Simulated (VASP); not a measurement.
# CuI (Marshite): cell size against the level of theory, part 2 of 3

Aim: relax CuI (Marshite) at several levels and hold each cell against experiment. LASPH is on for some levels and off for others; the table marks which. The start is a cell from a database of measured crystal structures.

VASP 6.6.1, plane waves and PAW; the level of theory is named at each step.

So far. Step 2 (Relaxation with LDA): It ends with forces that vanish by symmetry and a pressure of 0.01 GPa. The volume lies -9.1 % from that of the database's start, which holds the thermal and zero-point expansion of its experiment. LDA is known to overbind. The conventional cell has a = 5.874 Å.

The database entry behind the starting cell differs from later determinations by our own check (about 0.15 % long (mineral sample)), so it need not match the best structure at ambient conditions.

### 3. Relaxation with PBE

This step: PBE; plane waves and PAW (Cu, I) (VASP 6.6.1).

PBE, the usual starting point, adds the gradient of the density.

Contents of INCAR:

```
SYSTEM = CuI
PREC = Accurate
ENCUT = 520
EDIFF = 1E-06
NELM = 100
ISMEAR = -1
SIGMA = 0.05
LREAL = .FALSE.
ALGO = Normal
GGA = PE
NBANDS = 15
LORBIT = 11
LWAVE = .FALSE.
LCHARG = .FALSE.
KPAR = 2
IBRION = 2
NSW = 60
ISIF = 3
EDIFFG = -0.01
```

Contents of POSCAR:

```
CuI
1.0
    0.0000000000      3.0315000000      3.0315000000
    3.0315000000      0.0000000000      3.0315000000
    3.0315000000      3.0315000000      0.0000000000
Cu I
1 1
Direct
    0.2500000000      0.2500000000      0.2500000000
    0.0000000000      0.0000000000      0.0000000000
```

Contents of KPOINTS:

```
Automatic mesh
0
Gamma
8 8 8
0 0 0
```

The projector-augmented-wave data sets are Cu and I (PBE family, release 64).

The run is started by

```bash
$ mpirun -np 2 vasp_std
```

Numbers of over 12 decimals in the logs are rounded to 6 here.

Log:

```text
[banner, memory and clock lines left out]
running    2 mpi-ranks, on    1 nodes
 distrk:  each k-point on    1 cores,    2 groups
 distr:  one band on    1 cores,    1 groups

 POSCAR found type information on POSCAR CuI
 POSCAR found :  2 types and       2 ions
 LDA part: xc-table for (Slater+PW92), standard interpolation
 POSCAR, INCAR and KPOINTS ok, starting setup
 FFT: planning ... GRIDC
 FFT: planning ... GRID_SOFT
 FFT: planning ... GRID
 WAVECAR not read
 entering main loop
       N       E                     dE             d eps       ncg     rms          rms(c)
DAV:   1     0.951038095200E+02    0.95104E+02   -0.74979E+03   870   0.127E+03
DAV:   2     0.958935757315E-01   -0.95008E+02   -0.86465E+02   905   0.237E+02
DAV:   3    -0.561199594745E+01   -0.57079E+01   -0.56279E+01  1185   0.627E+01
DAV:   4    -0.577030620047E+01   -0.15831E+00   -0.15825E+00   975   0.100E+01
DAV:   5    -0.577914212307E+01   -0.88359E-02   -0.88357E-02  1378   0.267E+00    0.527E+00
DAV:   6    -0.570282629234E+01    0.76316E-01   -0.28102E+00   898   0.465E+01    0.338E+00
DAV:   7    -0.556153453477E+01    0.14129E+00   -0.66896E-01   968   0.278E+01    0.168E+00
DAV:   8    -0.556314407286E+01   -0.16095E-02   -0.36758E-02  1348   0.278E+00    0.459E-01
DAV:   9    -0.556081870307E+01    0.23254E-02   -0.92563E-03  1101   0.291E+00    0.146E-01
DAV:  10    -0.556099815535E+01   -0.17945E-03   -0.60379E-04  1059   0.166E-01    0.409E-02
DAV:  11    -0.556100178307E+01   -0.36277E-05   -0.19043E-04  1178   0.410E-01    0.332E-02
DAV:  12    -0.556100161538E+01    0.16769E-06   -0.13663E-05  1324   0.496E-02    0.245E-02
DAV:  13    -0.556099989945E+01    0.17159E-05   -0.78266E-06  1183   0.892E-02    0.474E-03
DAV:  14    -0.556100067063E+01   -0.77118E-06   -0.25298E-06  1014   0.247E-02
   1 F= -.55610007E+01 E0= -.55610006E+01  d E =-.556100E+01
 curvature:   0.00 expect dE= 0.000E+00 dE for cont linesearch  0.000E+00
 trial: gam= 0.00000 g(F)=  0.109E-44 g(S)=  0.770E-03 ort = 0.000E+00 (trialstep = 0.100E+01)
 search vector abs. value=  0.770E-03
 bond charge predicted
       N       E                     dE             d eps       ncg     rms          rms(c)
DAV:   1    -0.557677986384E+01   -0.15780E-01   -0.23306E-01   870   0.111E+01    0.954E-01
DAV:   2    -0.556727720037E+01    0.95027E-02   -0.12599E-01   870   0.110E+01    0.382E-01
DAV:   3    -0.556209222390E+01    0.51850E-02   -0.24546E-02   870   0.500E+00    0.174E-01
DAV:   4    -0.556158028974E+01    0.51193E-03   -0.16725E-03  1202   0.461E-01    0.595E-02
DAV:   5    -0.556155993519E+01    0.20355E-04   -0.37669E-05  1271   0.102E-01    0.496E-02
DAV:   6    -0.556154212136E+01    0.17814E-04   -0.15515E-05  1362   0.842E-02    0.663E-03
DAV:   7    -0.556154237959E+01   -0.25823E-06   -0.31069E-06  1089   0.275E-02
   2 F= -.55615424E+01 E0= -.55615423E+01  d E =-.541709E-03
 trial-energy change:   -0.000542  1 .order   -0.000472   -0.000770   -0.000173
 step:   1.1599(harm=  1.2904)  dis= 0.00000  next Energy=    -5.561557 (dE=-0.556E-03)
 bond charge predicted
       N       E                     dE             d eps       ncg     rms          rms(c)
DAV:   1    -0.556195164464E+01   -0.40952E-03   -0.59639E-03   884   0.177E+00    0.155E-01
DAV:   2    -0.556171524866E+01    0.23640E-03   -0.33861E-03   884   0.177E+00    0.642E-02
DAV:   3    -0.556157105326E+01    0.14420E-03   -0.66509E-04   884   0.835E-01    0.270E-02
DAV:   4    -0.556155850818E+01    0.12545E-04   -0.42034E-05  1052   0.588E-02    0.918E-03
DAV:   5    -0.556155770663E+01    0.80155E-06   -0.10666E-06   712   0.256E-02
   3 F= -.55615577E+01 E0= -.55615576E+01  d E =-.557036E-03
 curvature:  -0.51 expect dE=-0.367E-06 dE for cont linesearch -0.367E-06
 trial: gam=-0.02948 g(F)=  0.183E-44 g(S)=  0.712E-06 ort = 0.234E-04 (trialstep = 0.103E+01)
 search vector abs. value=  0.758E-09
 reached required accuracy - stopping structural energy minimisation
```

The job ended after 12 s (2 MPI ranks of Intel Xeon Platinum 8488C (Sapphire Rapids), shared host; peak memory 0.38 GiB; 22 s of CPU time).

OUTCAR, selected parts (step 3):

```text
The static configuration has the point symmetry T_d .

 Found     29 irreducible k-points:

   NELECT =      18.0000    total number of electrons

 E-fermi :   4.9392

 k-point     1 :       0.0000    0.0000    0.0000
  band No.  band energies     occupation
    ...
      5       2.5199      2.00000
      6       2.5199      2.00000
      7       4.3379      1.99999
      8       4.3379      1.99999
      9       4.3379      1.99999
     10       5.4583      0.00006
     11       9.2182      0.00000
     12       9.2182      0.00000
     13       9.2182      0.00000
     14      12.5040      0.00000
    ...

 k-point     2 :       0.1250    0.0000    0.0000
  band No.  band energies     occupation
    ...
      5       2.5140      2.00000
      6       2.5140      2.00000
      7       3.7286      2.00000
      8       4.2248      2.00000
      9       4.2248      2.00000
     10       6.1475      0.00000
     11       9.1232      0.00000
     12       9.4323      0.00000
     13       9.4323      0.00000
     14      13.2519      0.00000
    ...

  Total        0.0031365      0.0031365      0.0031365      0.0000000      0.0000000      0.0000000
  in kB        0.0894114      0.0894114      0.0894114      0.0000000      0.0000000      0.0000000
  external PRESSURE =       0.0894114 kB  Pullay stress =       0.0000000 kB

  energy-cutoff  :      520.00
  volume of cell :       56.20
      direct lattice vectors                 reciprocal lattice vectors
     0.000000000  3.040250246  3.040250246    -0.164460146  0.164460146  0.164460146
     3.040250246  0.000000000  3.040250246     0.164460146 -0.164460146  0.164460146
     3.040250246  3.040250246  0.000000000     0.164460146  0.164460146 -0.164460146

 POSITION                                       TOTAL-FORCE (eV/Angst)
 -----------------------------------------------------------------------------------
      1.52013      1.52013      1.52013        -0.000000     -0.000000     -0.000000
      0.00000      0.00000      0.00000         0.000000      0.000000      0.000000
 -----------------------------------------------------------------------------------
    total drift:                                0.000001      0.000001      0.000001

  FREE ENERGIE OF THE ION-ELECTRON SYSTEM (eV)
  ---------------------------------------------------
  free  energy   TOTEN  =        -5.5615577066 eV

  energy  without entropy=       -5.5615575524  energy(sigma->0) =       -5.56155763

 total charge
# of ion       s       p       d       tot
------------------------------------------
    1        0.324   0.256   9.335   9.914
    2        1.493   2.759   0.052   4.304
--------------------------------------------------
tot          1.817   3.014   9.387  14.218

[... 8 parts as in an earlier step ...]

[... 5 further parts left out ...]
```

The steps of the relaxation:

| step | energy less that of the first step (eV) | largest force (eV/Å) | pressure (GPa) | volume (Å³) |
| --- | --- | --- | --- | --- |
| 1 | 0.0000 | 0.0000 | 0.30 | 55.72 |
| 2 | -0.0005 | 0.0000 | 0.07 | 56.14 |
| 3 | -0.0006 | 0.0000 | 0.01 | 56.20 |

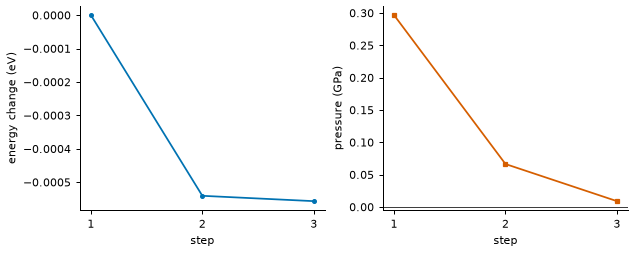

Energy and pressure along the relaxation.

| conventional cell, symmetrised | before | after | change |
| --- | --- | --- | --- |
| a (Å) | 6.063 | 6.081 | +0.3 % |
| b (Å) | 6.063 | 6.081 | +0.3 % |
| c (Å) | 6.063 | 6.081 | +0.3 % |
| volume (Å³/atom) | 27.86 | 28.10 | +0.9 % |

Final coordinates:

```cif
data_structure
_symmetry_space_group_name_H-M 'P 1'
_symmetry_Int_Tables_number 1
_cell_length_a 4.2996
_cell_length_b 4.2996
_cell_length_c 4.2996
_cell_angle_alpha 60.000
_cell_angle_beta 60.000
_cell_angle_gamma 60.000
_cell_volume 56.20
loop_
_atom_site_label
_atom_site_type_symbol
_atom_site_fract_x
_atom_site_fract_y
_atom_site_fract_z
_atom_site_occupancy
Cu1 Cu 0.25000 0.25000 0.25000 1
I2 I 0.00000 0.00000 0.00000 1
```

Numbers from this step:

| Quantity | Value |
| --- | --- |
| free energy (TOTEN) | -5.562 eV |
| Fermi energy | 4.939 eV |
| pressure | 0.008941 GPa |
| SCF cycles over all ionic steps | 26 |
| gap on the k-mesh | 1.120 eV |
| least direct gap on the k-mesh | 1.120 eV |

It ends at 28.10 Å³/atom, +0.9 % from the start, with 0.01 GPa left. The conventional cell has a = 6.081 Å.

### 4. Relaxation with r2SCAN

This step: r2SCAN; plane waves and PAW (Cu, I) (VASP 6.6.1).

r2SCAN adds the kinetic-energy density, costs more than a GGA and is run with LASPH.

INCAR: that of step 3 with these lines changed.

```diff
@@ -9,3 +9,4 @@
 ALGO = Normal
-GGA = PE
+METAGGA = R2SCAN
+LASPH = .TRUE.
 NBANDS = 15
```

POSCAR is that of step 3.

KPOINTS is that of step 3.

The run is started by

```bash
$ mpirun -np 2 vasp_std
```

Log:

```text
[banner, memory and clock lines left out]
running    2 mpi-ranks, on    1 nodes
[...]
[... a notice as in an earlier step ...]

 LDA part: xc-table for (None), standard interpolation
 POSCAR, INCAR and KPOINTS ok, starting setup
[...]
entering main loop
       N       E                     dE             d eps       ncg     rms          rms(c)
DAV:   1     0.641964268883E+02    0.64196E+02   -0.76881E+03   870   0.130E+03
DAV:   2    -0.331456092679E+02   -0.97342E+02   -0.88510E+02   905   0.243E+02
DAV:   3    -0.389351613294E+02   -0.57896E+01   -0.57084E+01  1178   0.645E+01
DAV:   4    -0.390836565761E+02   -0.14850E+00   -0.14844E+00   961   0.989E+00
[...]
DAV:  13    -0.357926647209E+02    0.12990E-04   -0.73743E-05  1112   0.240E-01    0.647E-03
DAV:  14    -0.357926665367E+02   -0.18158E-05   -0.10014E-05  1396   0.439E-02    0.547E-03
DAV:  15    -0.357926672432E+02   -0.70648E-06   -0.63844E-07   547   0.251E-02
   1 F= -.35792667E+02 E0= -.35792667E+02  d E =-.357927E+02
[...]
DAV:   8    -0.357955463182E+02    0.10088E-04   -0.18539E-05  1340   0.122E-01    0.580E-03
DAV:   9    -0.357955458720E+02    0.44619E-06   -0.34484E-06   926   0.119E-02
   2 F= -.35795546E+02 E0= -.35795546E+02  d E =-.287863E-02
 trial-energy change:   -0.002879  1 .order   -0.003392   -0.008595    0.001810
 step:   0.7743(harm=  0.8260)  dis= 0.00000  next Energy=   -35.795756 (dE=-0.309E-02)
[...]
N       E                     dE             d eps       ncg     rms          rms(c)
DAV:   1    -0.358040347464E+02   -0.84884E-02   -0.13338E-01   870   0.857E+00    0.716E-01
DAV:   2    -0.357984658200E+02    0.55689E-02   -0.64973E-02   870   0.808E+00    0.255E-01
DAV:   3    -0.357960412727E+02    0.24245E-02   -0.11635E-02   870   0.350E+00    0.131E-01
DAV:   4    -0.357957387296E+02    0.30254E-03   -0.93795E-04  1254   0.398E-01    0.379E-02
DAV:   5    -0.357957258911E+02    0.12839E-04   -0.43692E-05  1129   0.717E-02    0.241E-02
DAV:   6    -0.357957075049E+02    0.18386E-04   -0.93920E-06  1396   0.614E-02    0.305E-03
DAV:   7    -0.357957077749E+02   -0.26991E-06   -0.52247E-07   526   0.113E-02
   3 F= -.35795708E+02 E0= -.35795708E+02  d E =-.304053E-02
[...]
reached required accuracy - stopping structural energy minimisation
```

The job ended after 60 s (2 MPI ranks; peak memory 0.41 GiB).

From OUTCAR (step 4):

```text
  Total       -0.0071567     -0.0071567     -0.0071567      0.0000000      0.0000000     -0.0000000
  in kB       -0.2098138     -0.2098138     -0.2098138      0.0000000      0.0000000     -0.0000000
  external PRESSURE =      -0.2098138 kB  Pullay stress =       0.0000000 kB

 POSITION                                       TOTAL-FORCE (eV/Angst)
 -----------------------------------------------------------------------------------
      1.50599      1.50599      1.50599        -0.000000      0.000000      0.000000
      0.00000      0.00000      0.00000         0.000000     -0.000000     -0.000000
 -----------------------------------------------------------------------------------
    total drift:                               -0.000010     -0.000010     -0.000010

  FREE ENERGIE OF THE ION-ELECTRON SYSTEM (eV)
  ---------------------------------------------------
  free  energy   TOTEN  =       -35.7957077749 eV

  energy  without entropy=      -35.7957077740  energy(sigma->0) =      -35.79570777

[... 2 parts as in an earlier step ...]

[... 2 further parts left out ...]
[key lines of the parts left out:]
E-fermi :   5.3502
```

The PAW data sets were made with PBE, which is usual practice but a small mismatch for other functionals.

The steps of the relaxation:

| step | energy less that of the first step (eV) | largest force (eV/Å) | pressure (GPa) | volume (Å³) |
| --- | --- | --- | --- | --- |
| 1 | 0.0000 | 0.0000 | -0.99 | 55.72 |
| 2 | -0.0029 | 0.0000 | 0.21 | 54.34 |
| 3 | -0.0030 | 0.0000 | -0.02 | 54.65 |

| conventional cell, symmetrised | before | after | change |
| --- | --- | --- | --- |
| a (Å) | 6.063 | 6.024 | -0.6 % |
| b (Å) | 6.063 | 6.024 | -0.6 % |
| c (Å) | 6.063 | 6.024 | -0.6 % |
| volume (Å³/atom) | 27.86 | 27.32 | -1.9 % |

Final coordinates:

```cif
data_structure
_symmetry_space_group_name_H-M 'P 1'
_symmetry_Int_Tables_number 1
_cell_length_a 4.2596
_cell_length_b 4.2596
_cell_length_c 4.2596
_cell_angle_alpha 60.000
_cell_angle_beta 60.000
_cell_angle_gamma 60.000
_cell_volume 54.65
loop_
_atom_site_label
_atom_site_type_symbol
_atom_site_fract_x
_atom_site_fract_y
_atom_site_fract_z
_atom_site_occupancy
Cu1 Cu 0.25000 0.25000 0.25000 1
I2 I 0.00000 0.00000 0.00000 1
```

It ends at 27.32 Å³/atom, -1.9 % from the start, with -0.02 GPa left. The conventional cell has a = 6.024 Å.

### 5. Relaxation with PBE + D3(BJ)

This step: PBE with D3(BJ); plane waves and PAW (Cu, I) (VASP 6.6.1).

A dispersion term adds the long-range attraction that semilocal functionals lack. D3 with Becke-Johnson damping keeps a finite attraction at short range.

INCAR: that of step 4 with these lines changed.

```diff
@@ -9,4 +9,4 @@
 ALGO = Normal
-METAGGA = R2SCAN
-LASPH = .TRUE.
+GGA = PE
+IVDW = 12
 NBANDS = 15
```

POSCAR is that of step 4.

KPOINTS is that of step 4.

The run is started by

```bash
$ mpirun -np 2 vasp_std
```

Log:

```text
[... set-up lines as in an earlier step ...]
 entering main loop
       N       E                     dE             d eps       ncg     rms          rms(c)
[... 14 cycles as in an earlier step ...]
   1 F= -.62452491E+01 E0= -.62452490E+01  d E =-.624525E+01
[...]
2 F= -.62600535E+01 E0= -.62600535E+01  d E =-.148044E-01
[...]
3 F= -.62582999E+01 E0= -.62582998E+01  d E =-.130508E-01
[...]
4 F= -.62596711E+01 E0= -.62596711E+01  d E =-.144220E-01
[...]
5 F= -.62598956E+01 E0= -.62598956E+01  d E =-.146465E-01
[...]
6 F= -.62601945E+01 E0= -.62601944E+01  d E =-.298862E-03
 trial-energy change:   -0.000299  1 .order   -0.000313   -0.000713    0.000087
 step:   0.8863(harm=  0.8976)  dis= 0.00000  next Energy=    -6.260200 (dE=-0.304E-03)
 reached required accuracy - stopping structural energy minimisation
```

Elapsed: 46 s, on 2 MPI ranks; peak memory 0.41 GiB; 90 s of CPU time.

Parts of OUTCAR (step 5):

```text
 Edisp (eV)   -0.72483

 Edisp (eV)   -0.71900

  Total      -0.01210    -0.01210    -0.01210     0.00000    -0.00000     0.00000
  in kB      -0.36361    -0.36361    -0.36361     0.00000    -0.00000     0.00000
  external pressure =       -0.36 kB  Pullay stress =        0.00 kB

 POSITION                                       TOTAL-FORCE (eV/Angst)
 -----------------------------------------------------------------------------------
      1.49376      1.49376      1.49376        -0.000000     -0.000000     -0.000000
      2.98753      2.98753      0.00000         0.000000      0.000000      0.000000
 -----------------------------------------------------------------------------------
    total drift:                                0.000001      0.000001      0.000001

  FREE ENERGIE OF THE ION-ELECTRON SYSTEM (eV)
  ---------------------------------------------------
  free  energy   TOTEN  =        -6.2601944680 eV

  energy  without entropy=       -6.2601944297  energy(sigma->0) =       -6.26019445

[... 2 parts as in an earlier step ...]

[... 2 further parts left out ...]
[key lines of the parts left out:]
E-fermi :   5.5849
```

Relaxation path:

| step | energy less that of the first step (eV) | largest force (eV/Å) | pressure (GPa) | volume (Å³) |
| --- | --- | --- | --- | --- |
| 1 | 0.0000 | 0.0000 | -1.94 | 55.72 |
| 2 | -0.0148 | 0.0000 | -0.37 | 53.04 |
| 3 | -0.0131 | 0.0000 | 0.72 | 52.46 |
| 4 | -0.0144 | 0.0000 | 0.40 | 52.84 |
| 5 | -0.0146 | 0.0000 | 0.30 | 52.95 |
| 6 | -0.0149 | 0.0000 | -0.04 | 53.33 |

| conventional cell, symmetrised | before | after | change |
| --- | --- | --- | --- |
| a (Å) | 6.063 | 5.975 | -1.5 % |
| b (Å) | 6.063 | 5.975 | -1.5 % |
| c (Å) | 6.063 | 5.975 | -1.5 % |
| volume (Å³/atom) | 27.86 | 26.66 | -4.3 % |

The relaxed structure:

```
Cu I
1.0
     0.00000    2.98753    2.98753
     2.98753    0.00000    2.98753
     2.98753    2.98753    0.00000
Cu I
1 1
Direct
  0.25000 0.25000 0.25000
  0.00000 0.00000 0.00000
```

It ends at 26.66 Å³/atom, -4.3 % from the start, with -0.04 GPa left. The conventional cell has a = 5.975 Å. Against plain PBE, the dispersion term moves a by -1.7 %.

(Continued in part 3 of 3.)

[Lines on the potential files, build, host, timing and source positions are cut from VASP's logs without a mark.]

[Logs are printed without paths, hosts, clocks, repeated set-up lines and the standing remarks that a program may print on its own settings, such as how far it seeks lower states.]

[Hosts, paths, dates, database ids (printed as entryN), source tags and the programs' standing remarks are cut or masked in the printed files.]

[A measured line is paired with the nearest computed mode of its activity, which favours agreement.]

[In band tables of VASP the shares of atoms and orbitals are scaled to a sum of 1 inside the atoms' spheres.]
